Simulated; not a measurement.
**TiPt (Pm-3m): a soft mode frozen in**

Aim: this structure of TiPt (Pm-3m) is to be tested for unstable modes, and one is followed downhill.

Calculated with an electronic-structure code; DFT PBEsol, scalar-relativistic, plane waves, PAW; PAW set soft_1.

## (1) The starting structure

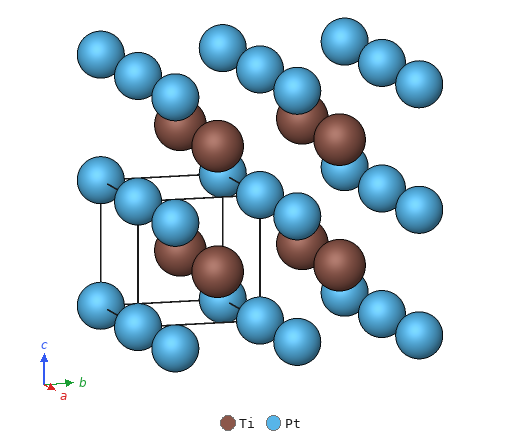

The cell as given, slightly off an axis (titanium brown, platinum blue). 2×2×2 cells are drawn. Some periodic images of atoms are drawn too.

Coordinates:

```cif
data_structure
_symmetry_space_group_name_H-M 'Pm-3m'
_symmetry_Int_Tables_number 221
_cell_length_a 3.1398
_cell_length_b 3.1398
_cell_length_c 3.1398
_cell_angle_alpha 90.000
_cell_angle_beta 90.000
_cell_angle_gamma 90.000
_cell_volume 30.95
loop_
_atom_site_label
_atom_site_type_symbol
_atom_site_symmetry_multiplicity
_atom_site_Wyckoff_symbol
_atom_site_fract_x
_atom_site_fract_y
_atom_site_fract_z
_atom_site_occupancy
Ti1 Ti 1 b 0.50000 0.50000 0.50000 1
Pt1 Pt 1 a 0.00000 0.00000 0.00000 1
```

## (2) The dispersion

The cell comes from relaxations at this level that are not shown. Stability and thermal properties need the whole zone. Linear response on a 4×4×4 q mesh gives force constants as far as a supercell of that size would.

File input.yaml:

```yaml
crystal:
  lattice:
    - [3.1398317154, 0.0, 0.0]
    - [0.0, 3.1398317154, 0.0]
    - [0.0, 0.0, 3.1398317154]
  atoms:
    - { symbol: Ti, position: [0.5, 0.5, 0.5] }
    - { symbol: Pt, position: [0.0, 0.0, 0.0] }
kpoints:
  mp_grid: { grid: [16, 16, 16] }
hamiltonian:
  xc: pbesol
  pseudopotentials: { kind: paw, paw: { folder: soft_1 }, xc_functional: pbe }
scf:
  occupations: { method: methfessel_paxton, width: 0.2 }
output:
  eigenvalues: true
phonons:
  method: dfpt
  qmesh: [4, 4, 4]
  temperatures: { t_max: 1000, t_step: 50 }
  qpath:
    path:
      - [[0.0, 0.0, 0.0], [0.0, 0.5, 0.0], [0.5, 0.5, 0.0], [0.0, 0.0, 0.0], [0.5, 0.5, 0.5], [0.0, 0.5, 0.0]]
      - [[0.5, 0.5, 0.5], [0.5, 0.5, 0.0]]
    npoints: 10
```

Launch:

```bash
> dft run input.yaml --threads 4 --pin off --max-ram 10240MiB --backend cpu --events-out ev --progress --plain --runs-dir out
```

Numbers of over 12 decimals in the logs are rounded to 6 here.

Log:

```text
Engine: dft, aarch64-unknown-linux-gnu
Pseudopotentials: kind: paw
Pseudopotential: Ti, paw, valence charge 12, recommended cutoff 420 eV (normal), soft_1/Ti.paw
Pseudopotential: Pt, paw, valence charge 18, recommended cutoff 420 eV (normal), soft_1/Pt.paw
Functional definition: PBEsol
  exchange = pbesol_x
  correlation = pbesol_c
Crystal: 2 atoms, lattice volume = 30.954 Å³
Basis set: ecut = 420 eV, 619 PW (Γ), exchange–correlation on 48×48×48 points (8 copies of the dense FFT grid, shifted against one another)
Bands: 19, of which v1, the nominal top of the filled ones, is band 15 counted from 1 (14 counted from 0)
Symmetry: 48 space group operations
k-points: 165 of 4096
Non-local potential: Ti, projectors of the file, l = 0: 3, l = 1: 2, l = 2: 3, l = 3: 1
Non-local potential: Pt, projectors of the file, l = 0: 3, l = 1: 2, l = 2: 2, l = 3: 1
PAW form: soft (Blöchl's): semilocal exchange-correlation on the pseudo side does not see the compensation charge
PAW frozen core: Ti, regenerated for the run's functional, and the local potential with it (the file was generated under x = pbe(κ = 0.804, μ = 0.219515), c = pbe(β = 0.066725))
PAW frozen core: Pt, regenerated for the run's functional, and the local potential with it (the file was generated under x = pbe(κ = 0.804, μ = 0.219515), c = pbe(β = 0.066725))
PAW one-centre angular grid: Ti, 590 points (default); XC on 64 Gauss nodes
PAW one-centre angular grid: Pt, 590 points (default); XC on 64 Gauss nodes
Initial density: superposition of atomic densities (chi_scale 0.1, normalization cell, long waves kept (reshape's long-wave potential 0.00 eV rms))
Initial wavefunctions: pseudopotential atomic-orbital guess
Functional: x = pbesol(κ = 0.804, μ = 0.123457), c = pbesol(β = 0.046)
SCF iter   1: F=—  HF=-14866.650300 eV  |F-HF|=—  |Δ(HF+E_count)|=         —  Δρ=3.51e-1  dr2=6.68e1  ethr=3.10e-3  ⟨swp⟩=4.5  Hψ=25430  notcnv=0
automatic band count: the SCF goes on with 23 bands, as 19 were too few: they end inside the smearing window of the response
preconditioner: auto → none  [metal: Δε(μ)=0.003 eV  Ē_g=8.199 eV  σ=0.200 eV  W_gap=0.01  n_scr=6 (ndim 8)  ℏωp=25.0 eV  f_vac=0.000  D(μ)=3.45/eV (n_scr^D=56)  sad-step TF]
SCF iter   2: F=—  HF=-14863.866012 eV  |F-HF|=—  |Δ(HF+E_count)|=    2.78e0  S|Δr|=    0.00e0  Δρ=2.72e-1  dr2=4.10e1  ethr=3.10e-3  ⟨swp⟩=2.3  Hψ=7362  notcnv=0  defer=214
SCF iter   3: F=—  HF=-14860.885775 eV  |F-HF|=—  |Δ(HF+E_count)|=    2.98e0  S|Δr|=    0.00e0  Δρ=3.55e-2  dr2=1.83e-1  ethr=3.10e-3  ⟨swp⟩=2.7  Hψ=6474  notcnv=0  defer=211
SCF iter   4: F=—  HF=-14860.860418 eV  |F-HF|=—  |Δ(HF+E_count)|=   2.54e-2  S|Δr|=    0.00e0  Δρ=8.41e-3  dr2=3.04e-2  ethr=6.10e-4  ⟨swp⟩=2.0  Hψ=5717  notcnv=0  defer=196
SCF iter   5: F=—  HF=-14860.857008 eV  |F-HF|=—  |Δ(HF+E_count)|=   3.41e-3  S|Δr|=    0.00e0  Δρ=3.53e-3  dr2=5.72e-3  ethr=1.01e-4  ⟨swp⟩=1.2  Hψ=3601  notcnv=0  defer=196
SCF iter   6: F=—  HF=-14860.856373 eV  |F-HF|=—  |Δ(HF+E_count)|=   6.34e-4  S|Δr|=    0.00e0  Δρ=1.21e-3  dr2=7.42e-4  ethr=1.91e-5  ⟨swp⟩=1.0  Hψ=3563  notcnv=0  defer=196
SCF iter   7: F=—  HF=-14860.856283 eV  |F-HF|=—  |Δ(HF+E_count)|=   9.06e-5  S|Δr|=    0.00e0  Δρ=2.42e-4  dr2=2.70e-5  ethr=2.47e-6  ⟨swp⟩=1.3  Hψ=3614  notcnv=0  defer=196
SCF iter   8: F=—  HF=-14860.856282 eV  |F-HF|=—  |Δ(HF+E_count)|=   5.75e-7  S|Δr|=    0.00e0  Δρ=3.81e-5  dr2=7.88e-7  ethr=8.99e-8  ⟨swp⟩=1.3  Hψ=3719  notcnv=0  defer=196
SCF iter   9: F=—  HF=-14860.856283 eV  |F-HF|=—  |Δ(HF+E_count)|=   5.06e-7  S|Δr|=    0.00e0  Δρ=2.06e-6  dr2=1.91e-9  ethr=2.63e-9  ⟨swp⟩=1.6  Hψ=3776  notcnv=0  defer=196
SCF iter  10: F=—  HF=-14860.856283 eV  |F-HF|=—  |Δ(HF+E_count)|=  8.29e-10  S|Δr|=    0.00e0  Δρ=4.47e-7  dr2=8.86e-11  ethr=6.38e-12  ⟨swp⟩=2.0  Hψ=4855  notcnv=0  defer=196
SCF iter  11: F=-14860.856283 eV  HF=-14860.856283 eV  |F-HF|=5.46e-12  |Δ(HF+E_count)|=  1.46e-11  S|Δr|=    0.00e0  Δρ=5.88e-8  dr2=1.48e-12  ethr=1.00e-12  ⟨swp⟩=10.0  Hψ=16658  notcnv=0
SCF 1 converged in 11 iterations: F = -14860.856283 eV  dr2 = 1.48e-12
  greatest PAW one-centre occupation: 1.000 electrons in one spin orbital (limit 2), on the Pt atom at site 1 (counted from 0), in its partial waves of l = 0
Initial density: read from a saved state, or passed on in memory by an earlier SCF of this step, an earlier step, the calling program or the single point that the run made first
iter 1 solved again at ethr=6.15e-9 eV; its pass at ethr=3.10e-3 eV (dr2=1.84e-6 eV) is discarded
SCF iter   1: F=—  HF=-14860.856283 eV  |F-HF|=—  |Δ(HF+E_count)|=         —  Δρ=4.56e-7  dr2=1.06e-10  ethr=6.15e-9  ⟨swp⟩=3.6  Hψ=22606  notcnv=0
preconditioner: auto → none  [metal: Δε(μ)=0.015 eV  Ē_g=5.116 eV  σ=0.200 eV  W_gap=0.06  n_scr=6 (ndim 8)  ℏωp=25.0 eV  f_vac=0.000  D(μ)=2.86/eV (n_scr^D=32)]
SCF iter   2: F=—  HF=-14860.856283 eV  |F-HF|=—  |Δ(HF+E_count)|=   4.86e-8  S|Δr|=    0.00e0  Δρ=2.69e-7  dr2=3.58e-11  ethr=1.00e-12  ⟨swp⟩=2.3  Hψ=5727  notcnv=0
SCF iter   3: F=—  HF=-14860.856283 eV  |F-HF|=—  |Δ(HF+E_count)|=  1.09e-11  S|Δr|=    0.00e0  Δρ=1.42e-7  dr2=1.03e-11  ethr=1.00e-12  ⟨swp⟩=1.0  Hψ=3135  notcnv=0
SCF iter   4: F=-14860.856283 eV  HF=-14860.856283 eV  |F-HF|=7.28e-12  |Δ(HF+E_count)|=  3.64e-12  S|Δr|=    0.00e0  Δρ=1.01e-7  dr2=5.34e-12  ethr=1.00e-12  ⟨swp⟩=1.1  Hψ=3842  notcnv=0
SCF 2 converged in 4 iterations: F = -14860.856283 eV  dr2 = 5.34e-12
phonons: the bands overlap, so this run is a metal and interpolates without the dipole-dipole term. If the crystal is really an insulator or semiconductor, its LO-TO splitting is missing
NSCF: frozen V_eff on 165 k-points
WARN: eigensolver did not converge in 7 slots of this pass, the one above among them; of largest residual over every band (k=45): 1 band(s) unlocked (lowest unlocked band 22, counted from 0; max residual 1.44e-4 eV among the unlocked bands, 1.44e-4 eV over every band); of lowest unlocked band (k=1): band 22
NSCF: frozen V_eff on 405 k-points
DFPT response loops at q = (0, 0, 0) (fractional): preconditioner auto → Kerker (q_TF=auto, 2.714 Å⁻¹) (partly filled bands, converged f_vac=0.000); β = 1.00, the filter's whole step (`scf.mixing.beta` (0.50) is not read by the response loops under this deck's `scf.mixing.preconditioner`; to damp them name `kerker` or `kerker_dos`, under which they read `scf.mixing.beta`, and type it under 1.00, their step now; both keys bind the ground state too); Broyden in place of MSR1
NSCF: frozen V_eff on 2592 k-points
DFPT response loops at q = (0, 0, 0.25) (fractional): mixed as the last ones told, above
NSCF: frozen V_eff on 1458 k-points
DFPT response loops at q = (0, 0, -0.5) (fractional): mixed as the last ones told, above
NSCF: frozen V_eff on 4608 k-points
DFPT response loops at q = (0, 0.25, 0.25) (fractional): mixed as the last ones told, above
NSCF: frozen V_eff on 2592 k-points
DFPT response loops at q = (0, 0.25, -0.5) (fractional): mixed as the last ones told, above
NSCF: frozen V_eff on 1458 k-points
DFPT response loops at q = (0, -0.5, -0.5) (fractional): mixed as the last ones told, above
NSCF: frozen V_eff on 4352 k-points
DFPT response loops at q = (0.25, 0.25, 0.25) (fractional): mixed as the last ones told, above
NSCF: frozen V_eff on 4608 k-points
DFPT response loops at q = (0.25, 0.25, -0.5) (fractional): mixed as the last ones told, above
NSCF: frozen V_eff on 2592 k-points
DFPT response loops at q = (0.25, -0.5, -0.5) (fractional): mixed as the last ones told, above
NSCF: frozen V_eff on 810 k-points
DFPT response loops at q = (-0.5, -0.5, -0.5) (fractional): mixed as the last ones told, above
SCF converged after 11 iterations
Stability not checked: this state was not tested for a lower state beside it, because cold or Methfessel-Paxton smearing, or corrected tetrahedra, fill the levels in a way that the test cannot read (fill_not_monotonic; see scf.lower_state_search)
Free energy (F): -14860.856283 eV
Harris-Foulkes:  -14860.856283 eV  (|F-HF|=5.46e-12)
Internal energy: -14860.856786 eV  (E = F + TS)
E sigma→0 (E₀):  -14860.856408 eV
Entropy (-TS):   0.000503 eV (0.252 meV/atom)
Fermi energy:    19.307281 eV
--- Per-component energies (eV) ---
  E_band       = -307.282002
  E_kinetic    = 877.951078
  E_local      = -2373.251805  (includes V_loc(G=0)·N_el)
  E_nonlocal   = 268.044705
  E_hartree    = 915.798376
  E_xc         = -347.510174
  E_vxc        = -417.529479  (∫ρ·V_xc dr)
  E_paw        = -10363.065210  (= ΣΔE_a)
  E_vpaw       = -494.094161  (= ΣTr[D̂ρ^β])
  E_aug_tail   = 0.000952  (compensation charges beyond the density's cutoff)
  E_ewald      = -3839.251124
  E_core_change = 0.426416  (= ΣΔE_core)
  E_smearing   = 0.000503  (= −TS)
  E_closure    = 0.000000  (closes the sum)
  Σ components = -14860.856283   (vs F -14860.856283, Δ=0.00e0)
--- Band table (eV; the first three rows and the last of 165) ---
  k-point 0: bands = [... 11 lower, 16.1701, 16.1701, 16.1701, 19.9600, 19.9600, 21.6631, 21.6631, 21.6631, ... 4 higher]
  k-point 1: bands = [... 11 lower, 16.1529, 16.1529, 16.1893, 19.8997, 19.9804, 21.5261, 21.5261, 21.6301, ... 4 higher]
  k-point 2: bands = [... 11 lower, 16.1045, 16.1045, 16.2453, 19.7257, 20.0330, 21.1813, 21.1813, 21.5350, ... 4 higher]
  k-point 164: bands = [... 11 lower, 17.1977, 17.1977, 17.1977, 17.8454, 17.8454, 21.6340, 21.6340, 23.4081, ... 4 higher]
--- Phonons (Γ-DFPT): 2 representative perturbations + reference (Σ response iterations 6) ---
  ASR residual: 6.612e-5 → 0.000e0 eV/Å²; symmetrization residual: 7.091e-6 eV/Å²
  ASR residual per site (eV/Å²): 2.05e-6 6.61e-5
  Γ frequencies (cm⁻¹): 0.00 0.00 0.00 148.93 148.93 148.93
--- Phonons (arbitrary-q DFPT): 10 irreducible q on the 4×4×4 mesh ---
  q = [0.0000, 0.0000, 0.0000] (star 1, of the zone-centre solve; hermiticity 4.52e-6, symmetrization 3.39e-12): -0.00 -0.00 0.00 148.93 148.93 148.93
  q = [0.0000, 0.0000, 0.2500] (star 6, 4 solved perturbations in 4032 linear systems a pass and spin channel, the states on 1296 of 4096 k-point pairs; hermiticity 1.93e-6, symmetrization 2.04e-12): 33.97 33.97 46.07 165.97 165.97 186.71
  q = [0.0000, 0.0000, -0.5000] (star 3, 4 solved perturbations in 2268 linear systems a pass and spin channel, the states on 729 of 4096 k-point pairs; hermiticity 9.51e-14, symmetrization 1.89e-13): 40.58 40.58 42.71 179.72 179.72 244.62
  q = [0.0000, 0.2500, 0.2500] (star 12, 4 solved perturbations in 7056 linear systems a pass and spin channel, the states on 2304 of 4096 k-point pairs; hermiticity 1.96e-6, symmetrization 2.35e-13): -79.15 -65.61 -1.67 157.15 177.64 196.83
  q = [0.0000, 0.2500, -0.5000] (star 12, 6 solved perturbations on 1296 of 4096 k-point pairs; hermiticity 1.31e-6, symmetrization 4.32e-14): -84.57 -76.58 -35.73 173.55 202.85 244.56
  q = [0.0000, -0.5000, -0.5000] (star 3, 4 solved perturbations in 2268 linear systems a pass and spin channel, the states on 729 of 4096 k-point pairs; hermiticity 1.61e-6, symmetrization 2.48e-13): -108.83 -108.83 -76.16 160.05 232.98 232.98
  q = [0.2500, 0.2500, 0.2500] (star 8, 2 solved perturbations on 2176 of 4096 k-point pairs; hermiticity 1.43e-6, symmetrization 4.10e-13): -102.95 -58.72 -58.72 180.46 180.46 188.68
  q = [0.2500, 0.2500, -0.5000] (star 12, 4 solved perturbations in 7056 linear systems a pass and spin channel, the states on 2304 of 4096 k-point pairs; hermiticity 1.56e-6, symmetrization 1.00e-12): -95.97 -83.55 -54.08 174.89 192.73 236.60
  q = [0.2500, -0.5000, -0.5000] (star 6, 4 solved perturbations in 4032 linear systems a pass and spin channel, the states on 1296 of 4096 k-point pairs; hermiticity 1.80e-6, symmetrization 2.72e-13): -81.16 -81.16 -65.22 173.10 231.80 231.80
  q = [-0.5000, -0.5000, -0.5000] (star 1, 2 solved perturbations on 405 of 4096 k-point pairs; hermiticity 1.23e-13, symmetrization 2.81e-12): -45.40 -45.40 -45.40 221.45 221.45 221.45
  sum rule: each row above includes the acoustic sum rule's correction from the zone centre's row sums; it moved no ω² by more than (0.30 cm⁻¹)²
  mesh force constants: q→R imaginary residual 5.11e-18; ASR residual 6.612e-5 → 0.000e0 eV/Å²; symmetrization residual 3.553e-15 eV/Å²
  interpolated dispersion: 62 rows × 6 modes
  density of states and harmonic sums: on the 20×20×20 q-mesh, interpolated from the force constants of a 4×4×4 supercell (no non-analytic term)
  largest difference from the sums on the solved wave vectors: F 5.13e-3 eV, S 9.23e-6 and C_V 2.41e-6 eV/K
  zero-point energy: 0.036765 eV/cell   skipped modes (ω ≤ 0): 714, of them read as no rigid motion or as one in doubt: 711 (2.606e0 modes/cell left out, lowest -108.83 cm⁻¹)   left out of the sums: 4.34e-1 of the cell's modes: C_V's classical limit lies that fraction below 3 k_B per atom; for a crystal, a wire or a layer, F and S can be off by more, and a phonons.interpolated_qmesh denser along its periods is the remedy for the sampling
```

Wall time 9 min (4 threads of Arm Neoverse V2, shared host); peak memory 3.7 GiB.

Numbers from this step:

* volume per atom: 15.48 Å³
* gap on the k-mesh: 0 eV
* sum-rule residual before enforcement: 6.61e-5 eV/Å²
* lowest frequency on the path: -108.8 cm⁻¹
* point group: m-3m
* highest frequency on the path or at a solved wavevector: 246.2 cm⁻¹
* highest optical mode at the zone centre (no LO-TO term): 148.9 cm⁻¹
* lowest optical zone-centre mode: 148.9 cm⁻¹
* lowest mode on the q mesh (acoustic modes at Γ apart): -108.8 cm⁻¹

Frequencies (cm⁻¹) solved at each irreducible wavevector; negative means imaginary. Frequencies by wavevector, by row:

| q in reciprocal lattice units | star | mode 1 | mode 2 | mode 3 | mode 4 | mode 5 | mode 6 |
| --- | --- | --- | --- | --- | --- | --- | --- |
| 0 0 0 | 1 | 0 | 0 | 0 | 148.9 | 148.9 | 148.9 |
| 0 0 0.25 | 6 | 34 | 34 | 46.1 | 166 | 166 | 186.7 |
| 0 0 -0.5 | 3 | 40.6 | 40.6 | 42.7 | 179.7 | 179.7 | 244.6 |
| 0 0.25 0.25 | 12 | -79.2 | -65.6 | -1.7 | 157.2 | 177.6 | 196.8 |
| 0 0.25 -0.5 | 12 | -84.6 | -76.6 | -35.7 | 173.6 | 202.8 | 244.6 |
| 0 -0.5 -0.5 | 3 | -108.8 | -108.8 | -76.2 | 160.1 | 233 | 233 |
| 0.25 0.25 0.25 | 8 | -103 | -58.7 | -58.7 | 180.5 | 180.5 | 188.7 |
| 0.25 0.25 -0.5 | 12 | -96 | -83.5 | -54.1 | 174.9 | 192.7 | 236.6 |
| 0.25 -0.5 -0.5 | 6 | -81.2 | -81.2 | -65.2 | 173.1 | 231.8 | 231.8 |
| -0.5 -0.5 -0.5 | 1 | -45.4 | -45.4 | -45.4 | 221.4 | 221.4 | 221.4 |

Interpolated from a 4×4×4 q mesh. The phonon branches at the labelled points (cm⁻¹):

```csv
point,branch 1,branch 2,branch 3,branch 4,branch 5,branch 6
Γ,0,0,0,149,149,149
X,41,41,43,180,180,245
M,-109,-109,-76,160,233,233
Γ,0,0,0,149,149,149
R,-45,-45,-45,222,222,222
X,41,41,43,180,180,245
jump to R,-45,-45,-45,222,222,222
M,-109,-109,-76,160,233,233
```

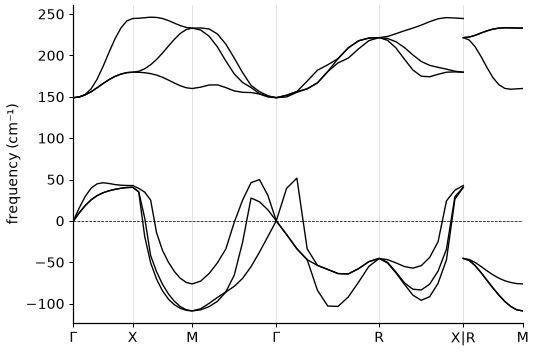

Phonon branches along the path.

Symmetry leaves 10 wavevectors to solve. The lowest mode among them, the acoustic zeros apart, lies at q = (0, -0.5, -0.5) and is imaginary, 108.8i cm⁻¹, so the energy falls along it.

## (3) The mode frozen in, largest atomic shift 0 Å

The mode followed lies at q = (0, -0.5, -0.5) with frequency 108.8i cm⁻¹ and is 2-fold degenerate, the softest among the wavevectors solved. At small amplitude the distorted cell has space group no. 65 by a symmetry search on the positions. The undistorted cell that holds it gives the zero of energy on the same k mesh.

System of this step: TiPt. The structure is cubic, space group Pm-3m (No. 221). Conventional cell: a = 3.140 Å, b = 3.140 Å, c = 3.140 Å, α = 90.00°, β = 90.00°, γ = 90.00°. Nearest to Ti lie 8 Pt at 2.72 Å. Nearest to Pt lie 8 Ti at 2.72 Å. Farther neighbours are not listed.

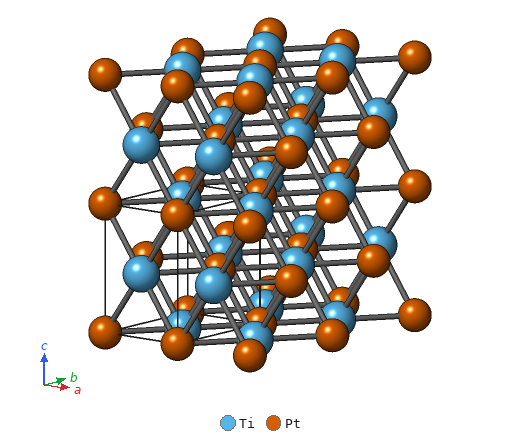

The cell of this step (titanium blue, platinum orange). 2×2×2 cells are drawn. Some periodic images of atoms are drawn too.

input.yaml, the sections that differ from step 2:

```yaml
crystal:
  lattice:
    - [-3.1398317154, 0.0, 0.0]
    - [0.0, -3.1398317154, -3.1398317154]
    - [0.0, -3.1398317154, 3.1398317154]
  atoms:
    - { symbol: Ti, position: [0.5, 0.0, 0.5] }
    - { symbol: Ti, position: [0.5, 0.5, 0.0] }
    - { symbol: Pt, position: [0.0, 0.5, 0.5] }
    - { symbol: Pt, position: [0.0, 1.0, 1.0] }
kpoints:
  mp_grid: { grid: [14, 10, 10] }
output:
  forces: true
  stress: true
  eigenvalues: true
# hamiltonian, scf: as in step 2
# phonons: removed
```

Log:

```text
[...]
Crystal: 4 atoms, lattice volume = 61.908 Å³
Basis set: ecut = 420 eV, 1243 PW (Γ), exchange–correlation on 48×60×60 points (8 copies of the dense FFT grid, shifted against one another)
Bands: 36, of which v1, the nominal top of the filled ones, is band 30 counted from 1 (29 counted from 0)
Symmetry: 32 space group operations
[...]
k-points: 168 of 1400
[...]
k-point 0: bands = [... 26 lower, 17.7757, 18.4185, 19.3001, 19.3001, 19.9602, 19.9612, 20.3798, 21.5668, ... 8 higher]
  k-point 1: bands = [... 26 lower, 17.4339, 18.0654, 19.3194, 19.5289, 19.9108, 19.9621, 20.3118, 21.4504, ... 8 higher]
  k-point 2: bands = [... 26 lower, 16.7690, 17.2851, 19.2934, 19.7876, 19.8335, 19.9659, 20.1282, 20.9574, ... 8 higher]
  k-point 167: bands = [... 26 lower, 18.4190, 18.4190, 19.2978, 19.2978, 19.3010, 19.3010, 20.3795, 20.3795, ... 8 higher]
[key lines of the parts left out:]
SCF converged after 9 iterations
Free energy (F): -29721.715675 eV
Fermi energy:    19.311172 eV
P = ⅓ Tr σ = -0.0354 GPa (-0.354 kbar)
```

Wall time 5.7 s (4 threads); peak memory 0.59 GiB.

This step gave:

```yaml
pressure: -0.03539 GPa
energy_from_the_undistorted_cell: 0 meV/atom
```

The run ends at a pressure of -0.04 GPa.

## (4) The mode frozen in, largest atomic shift 0.22 Å

The atoms are moved along the unstable eigenvector, the largest shift by 0.22 Å, with the cell fixed.

input.yaml, the sections that differ from step 3:

```yaml
crystal:
  lattice:
    - [-3.1398317154, 0.0, 0.0]
    - [0.0, -3.1398317154, -3.1398317154]
    - [0.0, -3.1398317154, 3.1398317154]
  atoms:
    - { symbol: Ti, position: [0.5, -0.0289901641, 0.4710098359] }
    - { symbol: Ti, position: [0.5, 0.5289901641, 0.0289901641] }
    - { symbol: Pt, position: [0.0, 0.4649662753, 0.5350337247] }
    - { symbol: Pt, position: [0.0, 1.0350337247, 0.9649662753] }
# kpoints, hamiltonian, scf, output: as in step 3
```

Log:

```text
[...]
Crystal: 4 atoms, lattice volume = 61.908 Å³
Basis set: ecut = 420 eV, 1243 PW (Γ), exchange–correlation on 48×60×60 points (8 copies of the dense FFT grid, shifted against one another)
Bands: 36, of which v1, the nominal top of the filled ones, is band 30 counted from 1 (29 counted from 0)
Symmetry: 8 space group operations
[...]
k-points: 248 of 1400
[...]
k-point 0: bands = [... 26 lower, 17.5396, 18.2760, 19.0680, 19.3580, 19.5890, 19.8463, 20.2520, 21.3977, ... 2 higher]
  k-point 1: bands = [... 26 lower, 17.2605, 18.0111, 19.1101, 19.4408, 19.6209, 19.7893, 20.2237, 21.4639, ... 2 higher]
  k-point 2: bands = [... 26 lower, 16.7453, 17.3811, 19.0247, 19.4629, 19.6023, 19.9091, 20.1651, 21.0075, ... 2 higher]
  k-point 247: bands = [... 26 lower, 18.0359, 18.3386, 19.1166, 19.1671, 19.3760, 19.4673, 20.1349, 20.2961, ... 2 higher]
[key lines of the parts left out:]
SCF converged after 9 iterations
Free energy (F): -29721.853051 eV
Fermi energy:    19.138980 eV
P = ⅓ Tr σ = -0.9376 GPa (-9.376 kbar)
```

The job ended after 8.1 s (4 threads; peak memory 0.65 GiB).

This step gave:

- pressure: -0.9376 GPa
- energy from the undistorted cell: -34.04 meV/atom

The energy, extrapolated to zero smearing, is -34.04 meV/atom against the undistorted cell.

The run ends at a pressure of -0.94 GPa, with forces up to 0.23 eV/Å.

(Part 1 of 3 ends here.)

[Logs are printed without paths, hosts, clocks, repeated set-up lines and the standing remarks that a program may print on its own settings, such as how far it seeks lower states.]

[Hosts, paths, dates, database ids (printed as entryN), source tags and the programs' standing remarks are cut or masked in the printed files.]
